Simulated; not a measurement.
# Charge state −1 of H_i (antibonding, by P) in BP (F-43m)

One charge state (−1) of a hydrogen interstitial in BP (F-43m), run in a cell of 54 host atoms with 1 H put in.

Method: plane-wave PAW DFT, r2SCAN; relaxation and single points of a defect supercell at fixed charge in a uniform background.

## Step 1: The starting structure

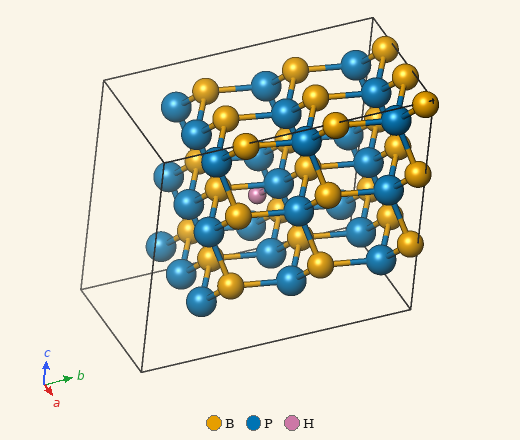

Start, viewed slightly off an axis; boron orange, phosphorus blue, hydrogen pink.

The cell holds 55 atoms: 27 B, 27 P and 1 H. Cell: a = 9.767 Å, b = 9.767 Å, c = 9.767 Å, α = 60.0°, β = 60.0°, γ = 60.0°. It derives from BP (space group F-43m). Nearest the centre at fractional (0.189, 0.523, 0.523): H55 at 0.00 Å, P10 at 1.45 Å, B17 at 2.04 Å, B33 at 2.04 Å, B29 at 2.04 Å, P46 at 2.23 Å, P8 at 2.23 Å, P4 at 2.23 Å. The cell carries charge −1.

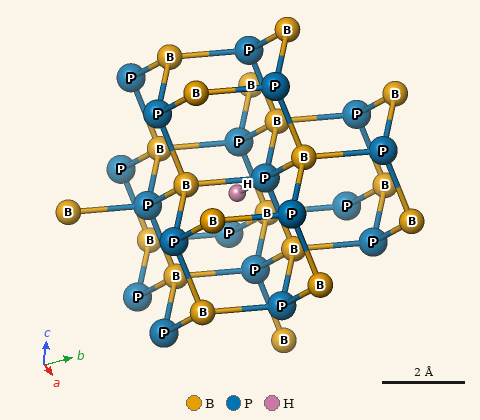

The atoms within 5 Å of the centre.

Structure file:

```xyz
55
Lattice="0.0000 6.9066 6.9066 6.9066 0.0000 6.9066 6.9066 6.9066 0.0000" Properties=species:S:1:pos:R:3 pbc="T T T"
B     0.0000    0.0000    0.0000
P     3.4533    3.4533    3.4533
B     2.3022    2.3022    0.0000
P     5.7555    5.7555    3.4533
B     4.6044    4.6044    0.0000
P     8.0577    8.0577    3.4533
B     2.3022    0.0000    2.3022
P     5.7555    3.4533    5.7555
B     4.6044    2.3022    2.3022
P     8.0577    5.7555    5.7555
B     6.9066    4.6044    2.3022
P    10.3599    8.0577    5.7555
B     4.6044    0.0000    4.6044
P     8.0577    3.4533    8.0577
B     6.9066    2.3022    4.6044
P    10.3599    5.7555    8.0577
B     9.2088    4.6044    4.6044
P    12.6621    8.0577    8.0577
B     0.0000    2.3022    2.3022
P     3.4533    5.7555    5.7555
B     2.3022    4.6044    2.3022
P     5.7555    8.0577    5.7555
B     4.6044    6.9066    2.3022
P     8.0577   10.3599    5.7555
B     2.3022    2.3022    4.6044
P     5.7555    5.7555    8.0577
B     4.6044    4.6044    4.6044
P     8.0577    8.0577    8.0577
B     6.9066    6.9066    4.6044
P    10.3599   10.3599    8.0577
B     4.6044    2.3022    6.9066
P     8.0577    5.7555   10.3599
B     6.9066    4.6044    6.9066
P    10.3599    8.0577   10.3599
B     9.2088    6.9066    6.9066
P    12.6621   10.3599   10.3599
B     0.0000    4.6044    4.6044
P     3.4533    8.0577    8.0577
B     2.3022    6.9066    4.6044
P     5.7555   10.3599    8.0577
B     4.6044    9.2088    4.6044
P     8.0577   12.6621    8.0577
B     2.3022    4.6044    6.9066
P     5.7555    8.0577   10.3599
B     4.6044    6.9066    6.9066
P     8.0577   10.3599   10.3599
B     6.9066    9.2088    6.9066
P    10.3599   12.6621   10.3599
B     4.6044    4.6044    9.2088
P     8.0577    8.0577   12.6621
B     6.9066    6.9066    9.2088
P    10.3599   10.3599   12.6621
B     9.2088    9.2088    9.2088
P    12.6621   12.6621   12.6621
H     7.2190    4.9167    4.9167
```

The host's dielectric constants go in as inputs: 9.31 for the electrons alone, 9.42 with the ions, computed on the host (DFPT, PBEsol, on the r2SCAN cell), and a cell off the functional's own equilibrium shifts the ionic part.

The relaxed host is scaled by +1.5 % along all axes; the dielectric constants are those of the unstrained host.

The cell's shortest repeat is 9.8 Å.

## Step 2: Relaxing the atoms, r2SCAN

Random displacements of about 0.05 Å break the site symmetry at the start, so that the relaxation can reach a distorted minimum if there is one. Forces are taken on a 2×2×2 shifted mesh. The cell holds 1 electron more than the neutral one, with a uniform background that keeps it neutral on the whole.

Input file qm1.relax/input.yaml:

```yaml
crystal:
  lattice:
    - [0.0, 2.30220819, 2.30220819]
    - [2.30220819, 0.0, 2.30220819]
    - [2.30220819, 2.30220819, 0.0]
  atoms:
    - { symbol: B, position: [0.0, 0.0, 0.0] }
    - { symbol: P, position: [0.75, 0.75, 0.75] }
  supercell: [3, 3, 3]
  defects:
    - { interstitial: { symbol: H, position: [0.189277, 0.522611, 0.522611] } }
total_charge: -1
basis:
  ecutwfc: 500
  xc_grid: 2
hamiltonian:
  xc: r2scan
  pseudopotentials: { kind: paw, paw: { folder: soft_1 } }
kpoints:
  mp_grid: { grid: [2, 2, 2], shift: [0.5, 0.5, 0.5] }
scf:
  occupations: { method: fixed }
  max_iter: 80
output:
  forces: true
  charged_corrections: { epsilon: 9.31, static_epsilon: 9.42 }
relax:
  f_tol: 0.02
  max_steps: 80
  random_displacement: { amplitude: 0.05, seed: 9665 }
checkpoint:
  write: "../qm1.relax.run"
  compress: false
  write_wavefunctions: true
  write_every: 100000
```

Run with:

```sh
$ dft run input.yaml --threads 4 --pin off --max-ram 7536MiB --backend cpu --events-out ev --progress --plain --runs-dir out
```

Numbers of over 12 decimals in the logs are rounded to 6 here.

Log:

```text
[... repeated set-up lines and file paths are left out, and long positions are rounded to six places ...]
Engine: dft, aarch64-unknown-linux-gnu
Pseudopotentials: kind: paw
Pseudopotential: B, paw, valence charge 3, recommended cutoff 500 eV (meta_gga), soft_1/B.paw
Pseudopotential: P, paw, valence charge 5, recommended cutoff 500 eV (meta_gga), soft_1/P.paw
Pseudopotential: H, paw, valence charge 1, recommended cutoff 500 eV (meta_gga), soft_1/H.paw
Functional definition: r2SCAN
  parameter k0 = 0.174
  parameter k1 = 0.065
  parameter a1 = 4.9479
  exchange = r2scan_x(k0 = k0, k1 = k1, a1 = a1)
  correlation = r2scan_c
Crystal: 55 atoms, lattice volume = 658.912 Å³
Basis set: ecut = 500 eV, 16625 PW (Γ), exchange–correlation on 144×144×144 points (8 copies of the dense FFT grid, shifted against one another)
Bands: 164, of which v1, the nominal top of the filled ones, is band 109 counted from 1 (108 counted from 0)
Symmetry: 1 space group operations
k-points: 4 of 8 (time reversal used)
Non-local potential: B, projectors of the file, l = 0: 2, l = 1: 2, l = 2: 1
Non-local potential: P, projectors of the file, l = 0: 2, l = 1: 2, l = 2: 1
Non-local potential: H, projectors of the file, l = 0: 2, l = 1: 1
PAW form: soft (Blöchl's): semilocal exchange-correlation on the pseudo side does not see the compensation charge
PAW frozen core: B, regenerated for the run's functional (the file was generated under x = pbe(κ = 0.804, μ = 0.219515), c = pbe(β = 0.066725))
PAW frozen core: P, regenerated for the run's functional (the file was generated under x = pbe(κ = 0.804, μ = 0.219515), c = pbe(β = 0.066725))
PAW one-centre angular grid: B, 302 points (default); XC on 223 of its mesh's 2233 points in the sphere
PAW one-centre angular grid: P, 302 points (default); XC on 160 Gauss nodes
PAW one-centre angular grid: H, 302 points (default); XC on 160 Gauss nodes
Initial density: superposition of atomic densities (chi_scale 0.1, normalization cell, long waves kept (reshape's long-wave potential 0.01 eV rms))
Initial wavefunctions: pseudopotential atomic-orbital guess
Functional: x = r2scan, c = r2scan; τ floored in thin density (d = 2e-4 eV/Å³)
SCF iter   1: F=—  HF=-24761.250791 eV  |F-HF|=—  |Δ(HF+E_count)|=         —  Δρ=8.10e-2  dr2=4.73e1  dr2_τ=5.18e0  ethr=3.10e-3  ⟨swp⟩=5.8  Hψ=2344  notcnv=0  defer=201
preconditioner: auto → Resta (q_TF=auto, 2.269 Å⁻¹)  ε∞=4.5  [insulator: Δε(μ)=1.527 eV  Ē_g=11.442 eV  n_scr=136 (ndim 8)  ℏωp=21.4 eV  f_vac=0.000  ε∞_Penn≈4.5]
SCF iter   2: F=—  HF=-24752.818201 eV  |F-HF|=—  |Δ(HF+E_count)|=    8.43e0  Δρ=4.02e-2  dr2=9.98e0  dr2_τ=2.26e-1  ethr=3.10e-3  ⟨swp⟩=3.0  Hψ=1167  notcnv=0  defer=207
SCF iter   3: F=—  HF=-24751.984451 eV  |F-HF|=—  |Δ(HF+E_count)|=   8.34e-1  Δρ=8.51e-3  dr2=5.09e-1  dr2_τ=1.70e-2  ethr=3.10e-3  ⟨swp⟩=3.0  Hψ=929  notcnv=0  defer=196
SCF iter   4: F=—  HF=-24752.002989 eV  |F-HF|=—  |Δ(HF+E_count)|=   1.85e-2  Δρ=1.42e-3  dr2=1.17e-2  dr2_τ=6.80e-4  ethr=2.33e-4  ⟨swp⟩=3.0  Hψ=1132  notcnv=0  defer=212
SCF iter   5: F=—  HF=-24752.006627 eV  |F-HF|=—  |Δ(HF+E_count)|=   3.64e-3  Δρ=3.90e-4  dr2=1.79e-3  dr2_τ=6.76e-5  ethr=5.36e-6  ⟨swp⟩=4.0  Hψ=1222  notcnv=0  defer=212
SCF iter   6: F=—  HF=-24752.006446 eV  |F-HF|=—  |Δ(HF+E_count)|=   1.81e-4  Δρ=7.97e-5  dr2=5.56e-5  dr2_τ=3.11e-6  ethr=8.19e-7  ⟨swp⟩=3.0  Hψ=721  notcnv=0  defer=212
SCF iter   7: F=-24752.006449 eV  HF=-24752.006450 eV  |F-HF|=1.32e-6  |Δ(HF+E_count)|=   4.18e-6  Δρ=1.80e-5  dr2=2.64e-6  dr2_τ=1.27e-7  ethr=4.59e-9  ⟨swp⟩=6.0  Hψ=2298  notcnv=0
SCF 1 converged in 7 iterations: F = -24752.006449 eV  dr2 = 2.64e-6
  greatest PAW one-centre occupation: 0.764 electrons in one spin orbital (limit 2), on the P atom at site 45 (counted from 0), in its partial waves of l = 0
relax step   1: F+E_penalty+E_count = -24752.00644885 eV  Δ(F+E_penalty+E_count) = +0.000e0 eV  max|allowed force component| = 1.490e0 eV/Å  Δτ_max = 0.0000 Å  (7 SCF iters, dr2 threshold 1.00e-5 eV, accepted)
[... the SCF cycles and remarks between the steps are left out from here to the last step ...]
relax step   2: F+E_penalty+E_count = -24753.42407469 eV  Δ(F+E_penalty+E_count) = -1.418e0 eV  max|allowed force component| = 7.984e-1 eV/Å  Δτ_max = 0.1937 Å  (5 SCF iters, dr2 threshold 1.00e-4 eV, accepted)
relax step   3: F+E_penalty+E_count = -24753.81257031 eV  Δ(F+E_penalty+E_count) = -3.885e-1 eV  max|allowed force component| = 2.683e-1 eV/Å  Δτ_max = 0.2000 Å  (5 SCF iters, dr2 threshold 3.98e-5 eV, accepted)
relax step   4: F+E_penalty+E_count = -24753.84834145 eV  Δ(F+E_penalty+E_count) = -3.577e-2 eV  max|allowed force component| = 7.275e-2 eV/Å  Δτ_max = 0.0966 Å  (5 SCF iters, dr2 threshold 8.13e-6 eV, accepted)
relax step   5: F+E_penalty+E_count = -24753.85001958 eV  Δ(F+E_penalty+E_count) = -1.678e-3 eV  max|allowed force component| = 2.508e-2 eV/Å  Δτ_max = 0.0138 Å  (5 SCF iters, accepted)
SCF iter   1: F=—  HF=-24753.850426 eV  |F-HF|=—  |Δ(HF+E_count)|=         —  Δρ=2.02e-4  dr2=2.30e-4  dr2_τ=6.58e-5  ethr=9.87e-7  ⟨swp⟩=5.2  Hψ=1307  notcnv=0  defer=212
SCF iter   2: F=—  HF=-24753.850464 eV  |F-HF|=—  |Δ(HF+E_count)|=   3.77e-5  Δρ=1.13e-4  dr2=5.97e-5  dr2_τ=5.33e-7  ethr=1.06e-7  ⟨swp⟩=2.0  Hψ=877  notcnv=0  defer=210
SCF iter   3: F=—  HF=-24753.850262 eV  |F-HF|=—  |Δ(HF+E_count)|=   2.02e-4  Δρ=1.43e-5  dr2=1.19e-6  dr2_τ=5.90e-8  ethr=2.74e-8  ⟨swp⟩=3.0  Hψ=769  notcnv=0  defer=194
SCF iter   4: F=-24753.850262 eV  HF=-24753.850262 eV  |F-HF|=2.21e-8  |Δ(HF+E_count)|=   3.61e-7  Δρ=3.41e-6  dr2=6.39e-8  dr2_τ=3.44e-9  ethr=4.59e-11  ⟨swp⟩=6.0  Hψ=2388  notcnv=0
SCF 6 converged in 4 iterations: F = -24753.850262 eV  dr2 = 6.39e-8
relax step   6: F+E_penalty+E_count = -24753.85026192 eV  Δ(F+E_penalty+E_count) = -2.423e-4 eV  max|allowed force component| = 4.806e-3 eV/Å  Δτ_max = 0.0067 Å  (4 SCF iters, accepted)
NSCF: frozen V_eff on 4 k-points
the band table was solved once a step of the walk had ended and its energy, with any forces and stress, was formed, with the checks that follow a solve (3905 applications of the Hamiltonian). They found nothing against the state; [...]
iter 1 solved again at ethr=2.93e-11 eV; its pass at ethr=3.10e-3 eV (dr2=6.39e-8 eV) is discarded
SCF iter   1: F=—  HF=-24753.850262 eV  |F-HF|=—  |Δ(HF+E_count)|=         —  Δρ=3.41e-6  dr2=6.39e-8  dr2_τ=3.44e-9  ethr=2.93e-11  ⟨swp⟩=1.0  Hψ=1828  notcnv=0
SCF iter   2: F=-24753.850262 eV  HF=-24753.850262 eV  |F-HF|=1.27e-8  |Δ(HF+E_count)|=   1.93e-8  Δρ=2.05e-6  dr2=2.16e-8  dr2_τ=4.13e-10  ethr=2.93e-11  ⟨swp⟩=4.0  Hψ=1563  notcnv=0
SCF 7 converged in 2 iterations: F = -24753.850262 eV  dr2 = 2.16e-8
NSCF: frozen V_eff on 4 k-points
the band table was solved once a step of the walk had ended and its energy, with any forces and stress, was formed, with the checks that follow a solve (2507 applications of the Hamiltonian). They found nothing against the state; [...]
SCF converged after 2 iterations
Free energy (F): -24753.850262 eV
Harris-Foulkes:  -24753.850262 eV  (|F-HF|=1.27e-8)
Internal energy: -24753.850262 eV  (E = F + TS)
E sigma→0 (E₀):  -24753.850262 eV
Fermi energy:    9.146805 eV
--- Per-component energies (eV) ---
  E_band       = 435.965386
  E_kinetic    = 3234.844201
  E_local      = -1722.753324  (includes V_loc(G=0)·N_el)
  E_nonlocal   = 1047.626582
  E_hartree    = 481.143785
  E_xc         = -2741.819730
  E_vxc        = -2945.204189  (∫ρ·V_xc dr)
  E_paw        = -17430.141490  (= ΣΔE_a)
  E_vpaw       = -274.892185  (= ΣTr[D̂ρ^β])
  E_aug_tail   = -0.000070  (compensation charges beyond the density's cutoff)
  E_vtau       = 134.056813  (kinetic-family band-sum trace: ∫τ·v_τ [+ j·A + Jᵃ·Aᵃ] dr)
  E_ewald      = -7619.799535
  E_core_change = -2.950681  (= ΣΔE_core)
  E_smearing   = -0.000000  (= −TS)
  E_closure    = 0.000000  (closes the sum)
  E_deformation_potential = -15.583790  (in the stress; not in F)
  Σ components = -24753.850262   (vs F -24753.850262, Δ=0.00e0)
--- Forces (eV/Å), atoms counted from 1 ---
  atom   1  B      0.00126858     0.00058737     0.00104986
  atom   2  P      0.00230077     0.00181655     0.00196811
  [... 1 atom left out ...]
  atom   4  P      0.00195741    -0.00099834     0.00146327
  [... 3 atoms left out ...]
  atom   8  P      0.00204579     0.00155931    -0.00149353
  [... 1 atom left out ...]
  atom  10  P     -0.00007417    -0.00126272    -0.00243467
  atom  11  B      0.00154413     0.00103776     0.00360357
  [... 3 atoms left out ...]
  atom  15  B      0.00101988     0.00240915     0.00175544
  [... 1 atom left out ...]
  atom  17  B      0.00077235    -0.00125870     0.00138030
  [... 11 atoms left out ...]
  atom  29  B     -0.00204419    -0.00038526     0.00041225
  [... 3 atoms left out ...]
  atom  33  B     -0.00192301    -0.00168822     0.00170471
  [... 12 atoms left out ...]
  atom  46  P     -0.00191112     0.00196769     0.00091941
  [... 8 atoms left out ...]
  atom  55  H     -0.00266616    -0.00189776    -0.00477972
  max |Σ_I F_I| component: 4.78e-3 eV/Å
--- Charged-cell corrections in eV (Makov–Payne, q = -1.000 e, ε = 9.420) ---
  F (periodic)     = -24753.850262  (uncorrected; the corrections below are reported, never added to it)
  E_corr1          = +0.253689  (monopole, q²α_M/2εL)
  F Makov-Payne    = -24753.596573  (F + E_corr1; no measured alignment; for a localised charge, not one spread in a band: unchecked)
  no potential alignment in this run, which stands beside a crystal: run the host's input off dft write-host-input, and read the two finished runs by dft place-levels (neither reads a slab, a wire or a sheet, whose cell leaves a vacuum)
--- Band table (eV) ---
  k-point 0: bands = ["-7.1646", "-6.1763", "-5.5954", "-5.5134", [... 156 left out ...] "14.9860", "14.9861", "15.6244", "16.0184"]
  k-point 1: bands = ["-6.8296", "-6.4982", "-6.1610", "-5.8641", [... 156 left out ...] "14.9848", "14.9878", "15.0738", "15.0891"]
  [... further k-points left out ...]
--- Relaxed structure (6 steps of the walk, 6 accepted, 0 SCFs on fresh bases) ---
  F+E_penalty+E_count = -24753.85026192 eV   max|allowed force component| = 4.806e-3 eV/Å
  atoms:
    - { symbol: B, position: [0.000366, -0.000148, 0.000769] }
    - { symbol: P, position: [0.250816, 0.249432, 0.250352] }
    [... 1 atom left out ...]
    - { symbol: P, position: [0.248188, 0.255556, 0.582111] }
    [... 3 atoms left out ...]
    - { symbol: P, position: [0.248180, 0.581183, 0.256499] }
    [... 1 atom left out ...]
    - { symbol: P, position: [0.248100, 0.581098, 0.582012] }
    - { symbol: B, position: [-0.001571, 0.331430, 0.669233] }
    [... 3 atoms left out ...]
    - { symbol: B, position: [-0.001579, 0.668312, 0.332352] }
    [... 1 atom left out ...]
    - { symbol: B, position: [-0.001606, 0.668144, 0.669085] }
    [... 11 atoms left out ...]
    - { symbol: B, position: [0.335149, 0.331398, 0.669087] }
    [... 3 atoms left out ...]
    - { symbol: B, position: [0.335152, 0.668159, 0.332327] }
    [... 12 atoms left out ...]
    - { symbol: P, position: [0.922549, 0.581196, 0.582108] }
    [... 8 atoms left out ...]
    - { symbol: H, position: [0.166521, 0.499548, 0.500348] }
```

Elapsed: 2.8 min, on 4 threads of Arm Neoverse V1, shared host; peak memory 3.1 GiB.

The steps of the relaxation:

| step | energy less that of the first step (eV) | largest force component (eV/Å) |
| --- | --- | --- |
| 1 | 0.0000 | 1.4905 |
| 2 | -1.4176 | 0.7984 |
| 3 | -1.8061 | 0.2683 |
| 4 | -1.8419 | 0.0727 |
| 5 | -1.8436 | 0.0251 |
| 6 | -1.8438 | 0.0048 |

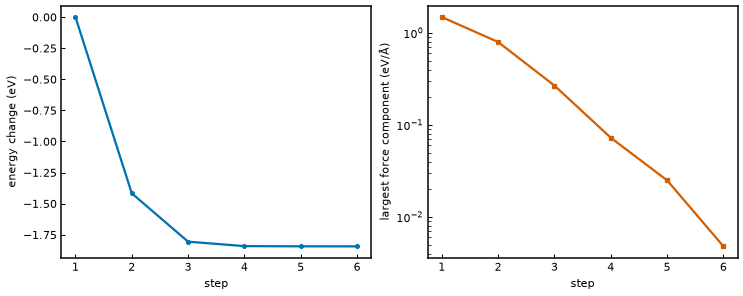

Energy and largest force along the relaxation.

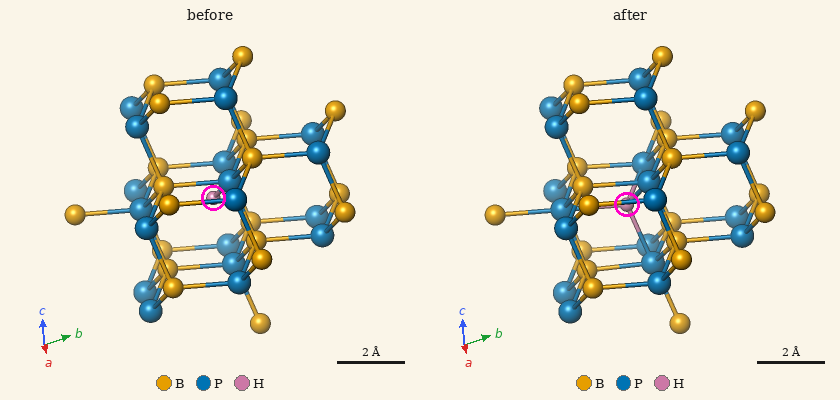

Before and after: the atoms that start within 5 Å of the centre. H55, which moves most, is ringed if it is among them.

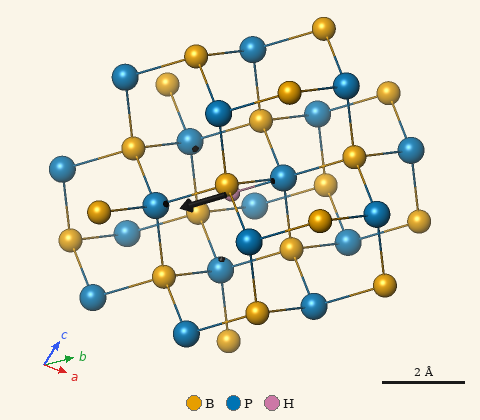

Displacements in the relaxation from the typed sites near the centre, exaggerated, the mean shift taken out; the longest in the cell stands for 0.54 Å.

The atoms that moved most (Å, from the sites as typed, ahead of the random displacement, the mean shift of all atoms taken out):

```csv
atom,dx,dy,dz,length
H55,-0.310,-0.310,-0.310,0.537
P8,0.033,0.033,-0.021,0.051
P4,0.033,-0.020,0.033,0.051
P46,-0.020,0.033,0.033,0.051
P10,-0.022,-0.022,-0.022,0.038
B29,0.006,0.030,0.006,0.031
B33,0.006,0.006,0.030,0.031
B17,0.030,0.006,0.006,0.031
```

The largest force component ends at 0.0048 eV/Å, within the tolerance of 0.02 eV/Å. The energy fell by 1.84 eV, counted from the randomly displaced start.

Neighbours of H55 at the end:

```
atom  distance (Å)
  P8         1.945
 P46         1.946
  P4         1.946
 P10         1.952
 B15         2.321
 B27         2.321
 B11         2.322
 B33         2.329
 B17         2.330
 B29         2.330
```

(Continued in part 2 of 2.)

[Logs are printed without paths, hosts, clocks, repeated set-up lines and the standing remarks that a program may print on its own settings, such as how far it seeks lower states.]

[Hosts, paths, dates, database ids (printed as entryN), source tags and the programs' standing remarks are cut or masked in the printed files.]

[A defect's name tells the site on which it was built; relaxed atoms can leave that site.]

[For some hosts the program warned that the k-mesh of the response run may be too coarse for force constants and the static dielectric constant; such warnings are not shown here.]
